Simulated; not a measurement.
## Single-point calculation, with input and output: Ca

- system: Ca (P4₁2₁2, 8 atoms in the cell)
- method: DFT PBEsol, scalar-relativistic, plane waves, PAW, no spin polarisation

The structure derives from a Materials Project entry. Figures and captions count atoms from 1; the log counts them from 0 in places.

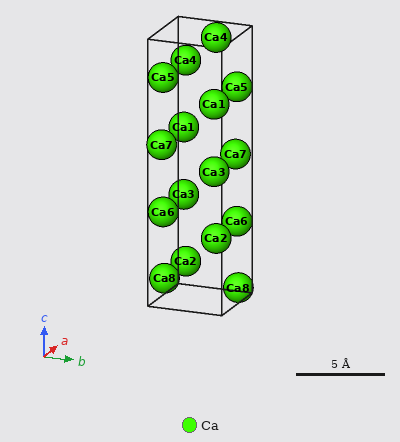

*The structure (spheres-only view of the cell of the calculation, seen at an oblique angle; atoms are numbered from 1 in the order of the input). An atom can appear more than once, as a periodic image.*

### The input
```yaml
crystal:
  lattice:
    - [4.561378, 0.0, 0.0]
    - [0.0, 4.561378, 0.0]
    - [0.0, 0.0, 16.031352]
  atoms:
    - { symbol: Ca, position: [0.00713, 0.483393, 0.687587] }
    - { symbol: Ca, position: [0.99287, 0.516607, 0.187587] }
    - { symbol: Ca, position: [0.983393, 0.49287, 0.437587] }
    - { symbol: Ca, position: [0.016607, 0.50713, 0.937587] }
    - { symbol: Ca, position: [0.516607, 0.99287, 0.812413] }
    - { symbol: Ca, position: [0.483393, 0.00713, 0.312413] }
    - { symbol: Ca, position: [0.49287, 0.983393, 0.562413] }
    - { symbol: Ca, position: [0.50713, 0.016607, 0.062413] }
basis:
  ecutwfc: 420
  fft_grid_basis: typed
kpoints:
  mp_grid: { grid: [8, 8, 2] }
hamiltonian:
  xc: pbesol
  pseudopotentials: { kind: paw }
scf:
  occupations: { method: gaussian, width: 0.05 }
output:
  forces: true
  stress: true
  eigenvalues: true
  bader: true
  write_density: true
  volumetric_format: npy
```

Run as:
```bash
dft run input.yaml --threads 2 --pin off --max-ram 4096MiB --backend cpu --events-out ev --progress --plain --runs-dir out
```

### What the program printed
```
Engine: dft, x86_64-unknown-linux-gnu
Pseudopotentials: kind: paw
Pseudopotential: Ca, paw, valence charge 10, recommended cutoff 420 eV (normal), Ca.paw
Functional definition: PBEsol
  exchange = pbesol_x
  correlation = pbesol_c
Crystal: 8 atoms, lattice volume = 333.551 Å³
Basis set: ecut = 420 eV, 6509 PW (Γ), exchange–correlation on 64×64×216 points (8 copies of the dense FFT grid, shifted against one another)
Bands: 48, of which v1, the nominal top of the filled ones, is band 40 counted from 1 (39 counted from 0)
Symmetry: 8 space group operations
Space group: P41212 (ITA 92), of the structure as read, at distance tolerance 6.9e-5 Å
k-points: 30 of 128
Non-local potential: Ca, projectors of the file, l = 0: 3, l = 1: 2, l = 2: 2
PAW form: soft (Blöchl's): semilocal exchange-correlation on the pseudo side does not see the compensation charge
PAW frozen core: Ca, regenerated for the run's functional, and the local potential with it (the file was generated under x = pbe(κ = 0.804, μ = 0.2195149727645171), c = pbe(β = 0.06672455060314922))
PAW one-centre angular grid: Ca, 110 points (default); XC on 64 Gauss nodes
Initial density: superposition of atomic densities (neutral atoms: chi_scale 0, normalization atom), corrected by the library's trained network
Initial wavefunctions: pseudopotential atomic-orbital guess
Functional: x = pbesol(κ = 0.804, μ = 0.12345679012345678), c = pbesol(β = 0.046)
SCF iter   1: F=—  HF=-14349.708185 eV  |F-HF|=—  |Δ(HF+E_count)|=         —  Δρ=2.72e-3  dr2=3.00e-2  ethr=1.77e-3  ⟨swp⟩=13.4  Hψ=7346  notcnv=0  defer=2
preconditioner: auto → Kerker (q_TF=auto, 2.151 Å⁻¹)  [metal: Δε(μ)=0.009 eV  Ē_g=2.063 eV  σ=0.050 eV  W_gap=0.10  n_scr=66 (ndim 8)  ℏωp=8.1 eV  f_vac=0.000  D(μ)=6.90/eV (n_scr^D=36)]
SCF iter   2: F=—  HF=-14349.707368 eV  |F-HF|=—  |Δ(HF+E_count)|=   8.17e-4  Δρ=1.45e-3  dr2=1.02e-2  ethr=3.75e-5  ⟨swp⟩=2.7  Hψ=2289  notcnv=0  defer=55
SCF iter   3: F=—  HF=-14349.705100 eV  |F-HF|=—  |Δ(HF+E_count)|=   2.27e-3  Δρ=3.59e-4  dr2=8.73e-4  ethr=1.27e-5  ⟨swp⟩=3.1  Hψ=2633  notcnv=0  defer=55
SCF iter   4: F=—  HF=-14349.704937 eV  |F-HF|=—  |Δ(HF+E_count)|=   1.64e-4  Δρ=6.73e-5  dr2=8.73e-6  ethr=1.09e-6  ⟨swp⟩=2.0  Hψ=1561  notcnv=0  defer=55
SCF iter   5: F=—  HF=-14349.705307 eV  |F-HF|=—  |Δ(HF+E_count)|=   3.70e-4  Δρ=1.39e-5  dr2=8.14e-7  ethr=1.09e-8  ⟨swp⟩=2.1  Hψ=2618  notcnv=0  defer=55
SCF iter   6: F=-14349.705307 eV  HF=-14349.705307 eV  |F-HF|=6.58e-10  |Δ(HF+E_count)|=   1.03e-7  Δρ=2.44e-6  dr2=1.96e-8  ethr=1.25e-10  ⟨swp⟩=14.9  Hψ=6299  notcnv=0
SCF 1 converged in 6 iterations: F = -14349.705307 eV  dr2 = 1.96e-8
  greatest PAW one-centre occupation: 0.996 electrons in one spin orbital (limit 2), on the Ca atom at site 0 (counted from 0), in its partial waves of l = 0
```

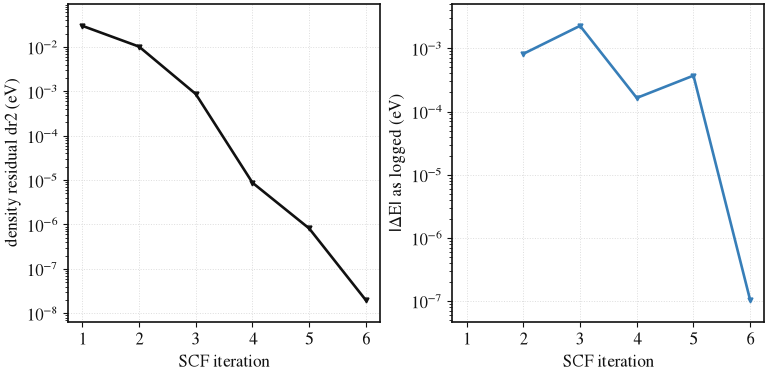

*Convergence of the self-consistent field: density residual dr2 and size of the energy change against the SCF iteration.*

The residual falls at every step.

```
SCF converged after 6 iterations
Free energy (F): -14349.705307 eV
Harris-Foulkes:  -14349.705307 eV  (|F-HF|=6.58e-10)
Internal energy: -14349.696724 eV  (E = F + TS)
E sigma→0 (E₀):  -14349.701015 eV
Entropy (-TS):   -0.008584 eV (-1.073 meV/atom)
Fermi energy:    5.005387 eV
--- Per-component energies (eV) ---
  E_band       = -1391.999248
  E_kinetic    = 2202.265271
  E_local      = -6768.176866  (includes V_loc(G=0)·N_el)
  E_nonlocal   = 517.583280
  E_hartree    = 2259.868015
  E_xc         = -1073.569767
  E_vxc        = -1345.038231  (∫ρ·V_xc dr)
  E_paw        = -6693.683829  (= ΣΔE_a)
  E_vpaw       = -518.374159  (= ΣTr[D̂ρ^β])
  E_aug_tail   = -0.000046  (compensation charges beyond the density's cutoff)
  E_ewald      = -4794.933137
  E_core_change = 0.950355  (= ΣΔE_core)
  E_smearing   = -0.008584  (= −TS)
  E_closure    = 0.000000  (closes the sum)
  Σ components = -14349.705307   (vs F -14349.705307, Δ=0.00e0)
--- Forces (eV/Å), atoms counted from 1 ---
  atom   1  Ca    -0.02057050     0.04141866    -0.00408951
  atom   2  Ca     0.02057050    -0.04141866    -0.00408951
  atom   3  Ca     0.04141866     0.02057050    -0.00408951
  atom   4  Ca    -0.04141866    -0.02057050    -0.00408951
  atom   5  Ca    -0.04141866     0.02057050     0.00408951
  atom   6  Ca     0.04141866    -0.02057050     0.00408951
  atom   7  Ca     0.02057050     0.04141866     0.00408951
  atom   8  Ca    -0.02057050    -0.04141866     0.00408951
  max |Σ_I F_I| component: 1.39e-17 eV/Å
--- Stress (GPa, compression-positive) ---
       -0.740912       0.000000       0.000000
        0.000000      -0.740912      -0.000000
        0.000000      -0.000000      -0.148729
  P = ⅓ Tr σ = -0.5435 GPa (-5.435 kbar)
--- Band table (eV; the first three rows and the last of 30) ---
  k-point 0: bands = ["-36.8684", "-36.8628", "-36.8628", "-36.8516", "-36.8515", "-36.8436", "-36.8436", "-36.8412", "-17.9764", "-17.9764", "-17.9722", "-17.9722", "-17.9619", "-17.9619", "-17.9610", "-17.9477", "-17.9476", "-17.9468", "-17.9405", "-17.9144", "-17.9144", "-17.9044", "-17.9044", "-17.9038", "-17.9038", "-17.8736", "-17.8660", "-17.8658", "-17.8656", "-17.8653", "-17.8513", "-17.8513", "0.9091", "1.5754", "1.5754", "3.3173", "3.3194", "4.9196", "4.9868", "4.9868", "5.1292", "5.3665", "5.3665", "6.5762", "6.5854", "6.8624", "6.8624", "6.8668"]
  k-point 1: bands = ["-36.8669", "-36.8669", "-36.8572", "-36.8572", "-36.8468", "-36.8468", "-36.8418", "-36.8418", "-17.9801", "-17.9801", "-17.9686", "-17.9686", "-17.9604", "-17.9604", "-17.9536", "-17.9536", "-17.9481", "-17.9481", "-17.9270", "-17.9270", "-17.9262", "-17.9262", "-17.8852", "-17.8852", "-17.8828", "-17.8828", "-17.8825", "-17.8825", "-17.8550", "-17.8550", "-17.8549", "-17.8549", "1.0796", "1.0796", "2.3500", "2.3500", "4.3104", "4.3104", "5.0330", "5.0330", "5.1472", "5.1472", "5.8981", "5.8981", "6.9249", "6.9249", "6.9579", "6.9579"]
  k-point 2: bands = ["-36.8673", "-36.8620", "-36.8620", "-36.8515", "-36.8514", "-36.8442", "-36.8442", "-36.8422", "-17.9838", "-17.9836", "-17.9787", "-17.9787", "-17.9631", "-17.9615", "-17.9548", "-17.9445", "-17.9410", "-17.9359", "-17.9335", "-17.9232", "-17.9232", "-17.9042", "-17.9037", "-17.8971", "-17.8966", "-17.8763", "-17.8687", "-17.8686", "-17.8642", "-17.8641", "-17.8578", "-17.8555", "1.0398", "1.6973", "1.6974", "3.4093", "3.4112", "4.8531", "5.0567", "5.0572", "5.1705", "5.2688", "5.2699", "6.2097", "6.2131", "6.6841", "6.6866", "6.8308"]
  k-point 29: bands = ["-36.8534", "-36.8534", "-36.8534", "-36.8534", "-36.8510", "-36.8510", "-36.8510", "-36.8510", "-17.9945", "-17.9945", "-17.9945", "-17.9945", "-17.9599", "-17.9599", "-17.9599", "-17.9599", "-17.9480", "-17.9480", "-17.9480", "-17.9480", "-17.9188", "-17.9188", "-17.9188", "-17.9188", "-17.8876", "-17.8876", "-17.8876", "-17.8876", "-17.8492", "-17.8492", "-17.8492", "-17.8492", "4.0542", "4.0542", "4.0542", "4.0542", "4.7480", "4.7480", "4.7480", "4.7480", "5.0092", "5.0092", "5.0092", "5.0092", "5.1437", "5.1437", "5.1437", "5.1437"]
--- Bader charges: 8 sites ---
  site symbol  charge [e]  shift [e]
     0     Ca      0.0000     0.0000
     1     Ca      0.0000     0.0000
     2     Ca      0.0000     0.0000
     3     Ca      0.0000     0.0000
     4     Ca      0.0000     0.0000
     5     Ca      0.0000     0.0000
     6     Ca      0.0000     0.0000
     7     Ca      0.0000     0.0000
  estimated error of the sums over rays = 3.9e-4 e
```

### Results in brief

```tsv
quantity	value
outcome	converged
space group (tolerance 0.01 Å)	P4₁2₁2 (92)
electrons treated	80
free energy	−14349.7053 eV
Fermi energy	5.005 eV
gap on the k-point mesh	none (metallic)
pressure	−0.54 GPa
largest force (length of the vector)	0.046 eV/Å
hardware	2 threads of Intel Xeon @ 2.70GHz, 189 GiB of memory available, shared host
wall time	36 s (CPU time 71 s)
peak memory	0.67 GiB
```
